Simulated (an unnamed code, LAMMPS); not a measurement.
# Which site? a vacancy of O in glassy 41CaO-59Al2O3 (mol %) (109 atoms)

Aim: make a vacancy of O at several sites of glassy 41CaO-59Al2O3 (mol %) (109 atoms), relax each, and compare their energies.

Program: the unnamed code. Level of theory: Kohn-Sham DFT, PBE, PAW (set soft_2), plane waves. Results are calculated unless marked as measured.

## (1) Set-up

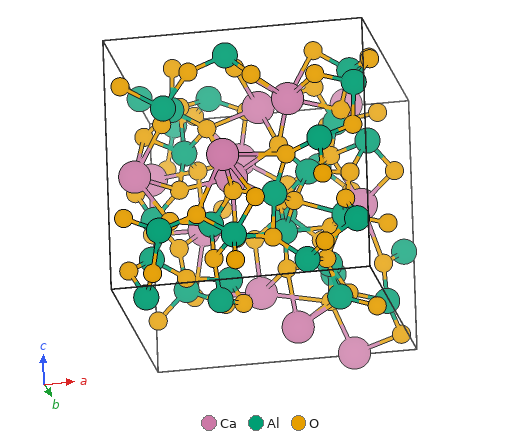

The starting structure, seen from a free direction (calcium pink, aluminium teal, oxygen orange). Some periodic images of atoms are drawn too.

The cell holds 109 atoms: 12 Ca, 34 Al and 63 O. Its edges and angles: a = 10.766 Å, b = 10.766 Å, c = 10.766 Å, α = 90.0°, β = 90.0°, γ = 90.0°. 109 atoms (12 Ca, 34 Al, 63 O) placed at random at 3.15 g/cm³, melted at 4000 K for 10 ps at fixed volume with the Morse and Coulomb pair potential with partial charges (Pedone, Malavasi, Menziani, Cormack and Segre, J. Phys. Chem. B 110, 11780 (2006)). Quenched from 4000 K to 300 K at 10 K/ps and fixed volume, held 10 ps at zero pressure.

What the set-up can't give: The quench rate of 10 K/ps far exceeds what a furnace or splat quench reaches, so expect more defects and frozen-in strain than in a real sample. The starting topology of bonds comes from the classical model, and needn't be the one that DFT or experiment would give. The Brillouin zone is sampled at Γ only, in a cell whose shortest periodic width is 11 Å.

## (2) Single point at the start

A single point comes first, to see the forces before anything moves.

The input, input.yaml:

```yaml
crystal:
  lattice:
    - [10.76636, 0.0, 0.0]
    - [0.0, 10.76636, 0.0]
    - [0.0, 0.0, 10.76636]
  atoms:
    - { symbol: Ca, position: [0.50477, 0.49776, 0.85051] }
    - { symbol: Ca, position: [0.76184, 0.98473, 0.00222] }
    - { symbol: Ca, position: [0.40727, 0.41652, 0.55046] }
    - { symbol: Ca, position: [0.66234, 0.2456, 0.78764] }
    - { symbol: Ca, position: [0.22839, 0.80821, 0.48657] }
    - { symbol: Ca, position: [0.84884, 0.74291, 0.51077] }
    - { symbol: Ca, position: [0.4338, 0.8481, 0.22693] }
    - { symbol: Ca, position: [0.59314, 0.72004, 0.0336] }
    - { symbol: Ca, position: [0.03237, 0.80307, 0.70446] }
    - { symbol: Ca, position: [0.4441, 0.01594, 0.50658] }
    - { symbol: Ca, position: [0.3696, 0.84497, 0.76945] }
    - { symbol: Ca, position: [0.05655, 0.28447, 0.54111] }
    - { symbol: Al, position: [0.45978, 0.1168, 0.21727] }
    - { symbol: Al, position: [0.18735, 0.02432, 0.22649] }
    - { symbol: Al, position: [0.45452, 0.07985, 0.92546] }
    - { symbol: Al, position: [0.20549, 0.5501, 0.71029] }
    - { symbol: Al, position: [0.60348, 0.21991, 0.40374] }
    - { symbol: Al, position: [0.17176, 0.70024, 0.21517] }
    - { symbol: Al, position: [0.79583, 0.50363, 0.06538] }
    - { symbol: Al, position: [0.88735, 0.3421, 0.913] }
    - { symbol: Al, position: [0.03589, 0.5785, 0.95484] }
    - { symbol: Al, position: [0.07863, 0.55272, 0.45588] }
    - { symbol: Al, position: [0.92926, 0.77854, 0.12739] }
    - { symbol: Al, position: [0.3677, 0.53691, 0.18299] }
    - { symbol: Al, position: [0.34205, 0.29907, 0.32867] }
    - { symbol: Al, position: [0.83691, 0.41964, 0.36531] }
    - { symbol: Al, position: [0.9749, 0.93069, 0.37168] }
    - { symbol: Al, position: [0.36584, 0.32133, 0.0297] }
    - { symbol: Al, position: [0.28257, 0.68888, 0.96969] }
    - { symbol: Al, position: [0.09541, 0.38248, 0.23811] }
    - { symbol: Al, position: [0.19511, 0.34952, 0.8199] }
    - { symbol: Al, position: [0.5492, 0.75113, 0.50679] }
    - { symbol: Al, position: [0.69248, 0.48108, 0.57066] }
    - { symbol: Al, position: [0.69679, 0.95117, 0.31399] }
    - { symbol: Al, position: [0.92218, 0.49602, 0.67857] }
    - { symbol: Al, position: [0.77211, 0.66412, 0.82172] }
    - { symbol: Al, position: [0.94195, 0.11289, 0.78422] }
    - { symbol: Al, position: [0.71526, 0.2651, 0.14375] }
    - { symbol: Al, position: [0.81116, 0.06138, 0.5561] }
    - { symbol: Al, position: [0.66002, 0.91151, 0.73844] }
    - { symbol: Al, position: [0.5884, 0.51919, 0.35162] }
    - { symbol: Al, position: [0.92724, 0.1727, 0.25737] }
    - { symbol: Al, position: [0.09859, 0.20848, 0.0279] }
    - { symbol: Al, position: [0.7266, 0.70243, 0.26943] }
    - { symbol: Al, position: [0.10364, 0.94219, 0.96501] }
    - { symbol: Al, position: [0.21219, 0.06292, 0.72851] }
    - { symbol: O, position: [0.59067, 0.23253, 0.23304] }
    - { symbol: O, position: [0.00247, 0.61168, 0.5888] }
    - { symbol: O, position: [0.42306, 0.79842, 0.42769] }
    - { symbol: O, position: [0.31549, 0.43232, 0.76111] }
    - { symbol: O, position: [0.17415, 0.86308, 0.23901] }
    - { symbol: O, position: [0.56213, 0.02954, 0.3302] }
    - { symbol: O, position: [0.76011, 0.60413, 0.66942] }
    - { symbol: O, position: [0.6511, 0.3811, 0.42426] }
    - { symbol: O, position: [0.44131, 0.23684, 0.43502] }
    - { symbol: O, position: [0.96002, 0.89644, 0.02971] }
    - { symbol: O, position: [0.7989, 0.07673, 0.81895] }
    - { symbol: O, position: [0.21179, 0.46855, 0.18105] }
    - { symbol: O, position: [0.06044, 0.99862, 0.80856] }
    - { symbol: O, position: [0.99478, 0.47118, 0.33197] }
    - { symbol: O, position: [0.41184, 0.45584, 0.31929] }
    - { symbol: O, position: [0.57359, 0.62857, 0.24016] }
    - { symbol: O, position: [0.80492, 0.65414, 0.12962] }
    - { symbol: O, position: [0.15058, 0.06434, 0.07118] }
    - { symbol: O, position: [0.84351, 0.3771, 0.76996] }
    - { symbol: O, position: [0.15598, 0.6549, 0.36865] }
    - { symbol: O, position: [0.94374, 0.4644, 0.00115] }
    - { symbol: O, position: [0.06226, 0.67468, 0.09197] }
    - { symbol: O, position: [0.78219, 0.91556, 0.62768] }
    - { symbol: O, position: [0.3589, 0.2427, 0.17158] }
    - { symbol: O, position: [0.47956, 0.01913, 0.08081] }
    - { symbol: O, position: [0.56039, 0.59445, 0.5] }
    - { symbol: O, position: [0.71195, 0.56083, 0.93412] }
    - { symbol: O, position: [0.02451, 0.26824, 0.16042] }
    - { symbol: O, position: [0.31591, 0.04552, 0.85951] }
    - { symbol: O, position: [0.55044, 0.83407, 0.64808] }
    - { symbol: O, position: [0.71696, 0.80243, 0.85784] }
    - { symbol: O, position: [0.17872, 0.21803, 0.71844] }
    [... 25 atom lines left out ...]
    - { symbol: O, position: [0.32324, 0.68374, 0.13784] }
    - { symbol: O, position: [0.21259, 0.30333, 0.96968] }
    - { symbol: O, position: [0.01816, 0.86897, 0.50813] }
    - { symbol: O, position: [0.92884, 0.13704, 0.62341] }
    - { symbol: O, position: [0.19454, 0.47604, 0.53962] }
    - { symbol: O, position: [0.67811, 0.80952, 0.40474] }
kpoints:
  mp_grid: { grid: [1, 1, 1] }
hamiltonian:
  xc: pbe
scf:
  occupations: { method: fermi_dirac, width: 0.025 }
output:
  forces: true
```

Run with:

```bash
$ dft run input.yaml --threads 4 --pin off --max-ram 8192MiB --backend cpu --events-out ev --progress --plain --runs-dir out
```

Numbers of over 12 decimals in the logs are rounded to 6 here.

The program printed:

```text
Engine: dft, aarch64-unknown-linux-gnu
Pseudopotentials: kind: paw
Pseudopotential: Ca, paw, valence charge 10, recommended cutoff 420 eV (normal), Ca.paw
Pseudopotential: Al, paw, valence charge 3, recommended cutoff 420 eV (normal), Al.paw
Pseudopotential: O, paw, valence charge 6, recommended cutoff 420 eV (normal), O.paw
[... 5 lines on functional and potentials left out ...]
Crystal: 109 atoms, lattice volume = 1247.977 Å³
Basis set: ecut = 420 eV, 24303 PW (Γ), exchange–correlation on 144×144×144 points (8 copies of the dense FFT grid, shifted against one another)
Bands: 409, of which v1, the nominal top of the filled ones, is band 300 counted from 1 (299 counted from 0)
Symmetry: 1 space group operations
Space group: P1 (ITA 1), of the structure as read, at distance tolerance 1.1e-4 Å
k-points: 1
[... 7 lines on functional and potentials left out ...]
Initial density: superposition of atomic densities (neutral atoms: chi_scale 0, normalization atom), corrected by the library's trained network
Initial wavefunctions: pseudopotential atomic-orbital guess
Functional: x = pbe(κ = 0.804, μ = 0.219515), c = pbe(β = 0.066725)
SCF iter   1: F=—  HF=-75976.914508 eV  |F-HF|=—  |Δ(HF+E_count)|=         —  Δρ=2.37e-3  dr2=1.25e-1  ethr=1.77e-3  ⟨swp⟩=6.0  Hψ=1776  notcnv=0  defer=96
preconditioner: auto → Resta (q_TF=auto, 2.415 Å⁻¹)  ε∞=3.6  [insulator: Δε(μ)=3.661 eV  Ē_g=15.536 eV  σ=0.025 eV  W_gap=1.00  n_scr=304 (ndim 8)  ℏωp=25.2 eV  f_vac=0.034  D(μ)=0.00/eV (n_scr^D=0)  ε∞_Penn≈3.6]
SCF iter   2: F=—  HF=-75976.890927 eV  |F-HF|=—  |Δ(HF+E_count)|=   2.36e-2  Δρ=1.25e-3  dr2=2.79e-2  ethr=2.08e-5  ⟨swp⟩=2.0  Hψ=612  notcnv=0  defer=102
SCF iter   3: F=—  HF=-75976.891323 eV  |F-HF|=—  |Δ(HF+E_count)|=   3.96e-4  Δρ=5.79e-4  dr2=7.33e-3  ethr=4.65e-6  ⟨swp⟩=2.0  Hψ=512  notcnv=0  defer=40
automatic band count: iteration 3 solves 347 bands in place of 409: the levels show a gap, and the empty bands left out lie too high to hold charge; the band table lists the bands solved (type scf.n_extra_bands for more)
SCF iter   4: F=—  HF=-75976.890804 eV  |F-HF|=—  |Δ(HF+E_count)|=   5.19e-4  Δρ=1.89e-4  dr2=4.73e-4  ethr=1.22e-6  ⟨swp⟩=2.0  Hψ=514  notcnv=0  defer=40
SCF iter   5: F=—  HF=-75976.890852 eV  |F-HF|=—  |Δ(HF+E_count)|=   4.78e-5  Δρ=1.04e-4  dr2=1.13e-4  ethr=7.88e-8  ⟨swp⟩=2.0  Hψ=561  notcnv=0  defer=40
SCF iter   6: F=—  HF=-75976.890874 eV  |F-HF|=—  |Δ(HF+E_count)|=   2.24e-5  Δρ=2.78e-5  dr2=8.97e-6  ethr=1.89e-8  ⟨swp⟩=2.0  Hψ=561  notcnv=0  defer=40
SCF iter   7: F=—  HF=-75976.892880 eV  |F-HF|=—  |Δ(HF+E_count)|=   2.01e-3  Δρ=1.43e-5  dr2=2.01e-6  ethr=1.50e-9  ⟨swp⟩=2.0  Hψ=646  notcnv=0  defer=40
SCF iter   8: F=—  HF=-75976.892881 eV  |F-HF|=—  |Δ(HF+E_count)|=   1.15e-6  Δρ=6.59e-6  dr2=4.81e-7  ethr=3.35e-10  ⟨swp⟩=2.0  Hψ=570  notcnv=0  defer=40
SCF iter   9: F=-75976.892882 eV  HF=-75976.892882 eV  |F-HF|=6.42e-9  |Δ(HF+E_count)|=   1.87e-7  Δρ=2.46e-6  dr2=5.96e-8  ethr=1.67e-11  ⟨swp⟩=2.0  Hψ=1187  notcnv=0
SCF 1 converged in 9 iterations: F = -75976.892882 eV  dr2 = 5.96e-8
  greatest PAW one-centre occupation: 0.995 electrons in one spin orbital (limit 2), on the Ca atom at site 5 (counted from 0), in its partial waves of l = 0
SCF converged after 9 iterations
Free energy (F): -75976.892882 eV
Harris-Foulkes:  -75976.892882 eV  (|F-HF|=6.42e-9)
Internal energy: -75976.892882 eV  (E = F + TS)
E sigma→0 (E₀):  -75976.892882 eV
Fermi energy:    8.092125 eV
--- Per-component energies (eV) ---
  E_band       = -1897.211593
  E_kinetic    = 15509.199724
  E_local      = -33559.884723  (includes V_loc(G=0)·N_el)
  E_nonlocal   = 4136.348549
  E_hartree    = 12168.649326
  E_xc         = -7755.889739
  E_vxc        = -9113.335283  (∫ρ·V_xc dr)
  E_paw        = -36203.547550  (= ΣΔE_a)
  E_vpaw       = -3206.987152  (= ΣTr[D̂ρ^β])
  E_aug_tail   = 0.158670  (compensation charges beyond the density's cutoff)
  E_ewald      = -30271.927139
  E_smearing   = -0.000000  (= −TS)
  E_closure    = 0.000000  (closes the sum)
  Σ components = -75976.892882   (vs F -75976.892882, Δ=0.00e0)
--- Forces (eV/Å), atoms counted from 1 ---
  atom   1  Ca    -0.17048676    -0.24953965    -0.04927903
  atom   2  Ca     0.08468403     0.58530548    -0.03913987
  atom   3  Ca    -0.09396097     0.60052778     0.88859833
  atom   4  Ca    -0.00422726    -0.47585988    -0.47248686
  atom   5  Ca    -0.53557997    -0.25383453     0.08983895
  atom   6  Ca    -0.58603103    -0.47698986    -0.12346675
  atom   7  Ca    -0.32613824     0.81703255     0.78325265
  atom   8  Ca     0.70606897    -0.38410652    -0.48989566
  atom   9  Ca     0.38782552    -0.46615938     0.59824886
  atom  10  Ca     0.26715540     0.37470791    -0.12385460
  atom  11  Ca     0.04883485     0.06368681     0.21089522
  atom  12  Ca     0.17631009    -0.13248806    -0.39030999
  atom  13  Al     1.62640752    -0.43675468    -1.76594021
  atom  14  Al    -0.50328460    -0.72831296    -0.21564584
[...]
atom 108  O      0.87001249    -0.56842970     1.21070872
  atom 109  O     -0.75584632    -0.66085374     0.00696276
  max |Σ_I F_I| component: 3.83e-4 eV/Å
```

The job ended after 15 s (4 threads of Arm Neoverse V1, shared host; peak memory 1.6 GiB).

In the SCF lines HF is the Harris–Foulkes energy and dr2 the Hartree energy of the density residual, in eV; the loop may stop once dr2 is under the threshold and the program's other checks hold. Hψ counts applications of the Hamiltonian.

The r.m.s. force at the start is 1.1 eV/Å.

## (3) Relaxation

With the cell held, the atoms are moved downhill towards a nearby minimum.

The input, input.yaml:

```yaml
crystal:
  lattice:
    - [10.76636, 0.0, 0.0]
    - [0.0, 10.76636, 0.0]
    - [0.0, 0.0, 10.76636]
  atoms:
    [... the 109 atom lines of step 2 ...]
kpoints:
  mp_grid: { grid: [1, 1, 1] }
hamiltonian:
  xc: pbe
scf:
  occupations: { method: fermi_dirac, width: 0.025 }
output:
  forces: true
relax:
  f_tol: 0.05
  max_steps: 120
```

The program printed:

```text
[...]
Crystal: 109 atoms, lattice volume = 1247.977 Å³
Basis set: ecut = 420 eV, 24303 PW (Γ), exchange–correlation on 144×144×144 points (8 copies of the dense FFT grid, shifted against one another)
Bands: 409, of which v1, the nominal top of the filled ones, is band 300 counted from 1 (299 counted from 0)
Symmetry: 1 space group operations
[...]
k-points: 1
[...]
SCF iter   1: F=—  HF=-75976.914507 eV  |F-HF|=—  |Δ(HF+E_count)|=         —  Δρ=2.37e-3  dr2=1.25e-1  ethr=1.77e-3  ⟨swp⟩=6.0  Hψ=1776  notcnv=0  defer=96
[...]
SCF iter   5: F=—  HF=-75976.892866 eV  |F-HF|=—  |Δ(HF+E_count)|=   5.22e-5  Δρ=1.04e-4  dr2=1.12e-4  ethr=7.85e-8  ⟨swp⟩=2.0  Hψ=561  notcnv=0  defer=102
SCF iter   6: F=-75976.892878 eV  HF=-75976.892876 eV  |F-HF|=1.70e-6  |Δ(HF+E_count)|=   1.00e-5  Δρ=2.78e-5  dr2=8.94e-6  ethr=1.04e-8  ⟨swp⟩=2.0  Hψ=1262  notcnv=0
SCF 1 converged in 6 iterations: F = -75976.892878 eV  dr2 = 8.94e-6
[...]
relax step   1: F+E_penalty+E_count = -75976.89287802 eV  Δ(F+E_penalty+E_count) = +0.000e0 eV  max|allowed force component| = 4.168e0 eV/Å  Δτ_max = 0.0000 Å  (6 SCF iters, dr2 threshold 6.25e-5 eV, accepted)
[...]
relax step   2: F+E_penalty+E_count = -75981.88012957 eV  Δ(F+E_penalty+E_count) = -4.987e0 eV  max|allowed force component| = 2.547e0 eV/Å  Δτ_max = 0.1997 Å  (7 SCF iters, dr2 threshold 1.00e-4 eV, accepted)
[...]
relax step   3: F+E_penalty+E_count = -75984.26689361 eV  Δ(F+E_penalty+E_count) = -2.387e0 eV  max|allowed force component| = 3.358e-1 eV/Å  Δτ_max = 0.2000 Å  (7 SCF iters, dr2 threshold 1.00e-4 eV, accepted)
relax step   4: F+E_penalty+E_count = -75984.44096421 eV  Δ(F+E_penalty+E_count) = -1.741e-1 eV  max|allowed force component| = 3.176e-1 eV/Å  Δτ_max = 0.2000 Å  (7 SCF iters, dr2 threshold 7.05e-6 eV, accepted)
relax step   5: F+E_penalty+E_count = -75984.64963584 eV  Δ(F+E_penalty+E_count) = -2.087e-1 eV  max|allowed force component| = 2.034e-1 eV/Å  Δτ_max = 0.2000 Å  (7 SCF iters, dr2 threshold 6.31e-6 eV, accepted)
relax step   6: F+E_penalty+E_count = -75984.74948411 eV  Δ(F+E_penalty+E_count) = -9.985e-2 eV  max|allowed force component| = 1.150e-1 eV/Å  Δτ_max = 0.2000 Å  (7 SCF iters, dr2 threshold 1.70e-5 eV, accepted)
relax step   7: F+E_penalty+E_count = -75984.77024446 eV  Δ(F+E_penalty+E_count) = -2.076e-2 eV  max|allowed force component| = 1.200e-1 eV/Å  Δτ_max = 0.0319 Å  (6 SCF iters, dr2 threshold 4.22e-6 eV, accepted)
relax step   8: F+E_penalty+E_count = -75984.82153678 eV  Δ(F+E_penalty+E_count) = -5.129e-2 eV  max|allowed force component| = 1.087e-1 eV/Å  Δτ_max = 0.2000 Å  (7 SCF iters, dr2 threshold 4.60e-6 eV, accepted)
relax step   9: F+E_penalty+E_count = -75984.82048423 eV  Δ(F+E_penalty+E_count) = +1.053e-3 eV  max|allowed force component| = 1.837e-1 eV/Å  Δτ_max = 0.0873 Å  (6 SCF iters, dr2 threshold 9.70e-6 eV, rejected (line search))
[...]
relax step  10: F+E_penalty+E_count = -75984.83759349 eV  Δ(F+E_penalty+E_count) = -1.606e-2 eV  max|allowed force component| = 2.772e-2 eV/Å  Δτ_max = 0.0436 Å  (9 SCF iters, accepted)
SCF converged after 9 iterations
Free energy (F): -75984.837593 eV
[...]
Internal energy: -75984.837593 eV  (E = F + TS)
E sigma→0 (E₀):  -75984.837593 eV
Fermi energy:    7.997521 eV
[...]
Σ components = -75984.837593   (vs F -75984.837593, Δ=0.00e0)
--- Forces (eV/Å), atoms counted from 1 ---
  atom   1  Ca     0.00423949     0.00031537     0.01009748
  atom   2  Ca     0.00854032     0.00367906     0.00806904
  atom   3  Ca     0.00339308    -0.01068580    -0.00175697
  atom   4  Ca     0.00182973     0.01384252    -0.00050810
[...]
atom 109  O     -0.00373960     0.00965823     0.00551134
  max |Σ_I F_I| component: 2.71e-4 eV/Å
--- Relaxed structure (10 steps of the walk, 9 accepted, 0 SCFs on fresh bases) ---
  F+E_penalty+E_count = -75984.83759349 eV   max|allowed force component| = 2.772e-2 eV/Å
  atoms:
    - { symbol: Ca, position: [0.503113, 0.486872, 0.852043] }
    - { symbol: Ca, position: [0.752204, 0.988941, 0.015264] }
    - { symbol: Ca, position: [0.397290, 0.416369, 0.561787] }
    - { symbol: Ca, position: [0.659437, 0.230585, 0.752655] }
[...]
- { symbol: O, position: [0.666469, 0.802664, 0.404872] }
```

Wall time 2 min (4 threads); peak memory 1.6 GiB; 7.7 min of CPU time.

The relaxation converged after 10 steps, 7.94 eV below its start, with a largest force component of 0.028 eV/Å.

[end of part 1 of 3]

[Logs are printed without paths, hosts, clocks, repeated set-up lines and the standing remarks that a program may print on its own settings, such as how far it seeks lower states.]

[Hosts, paths, dates, database ids (printed as entryN), source tags and the programs' standing remarks are cut or masked in the printed files.]
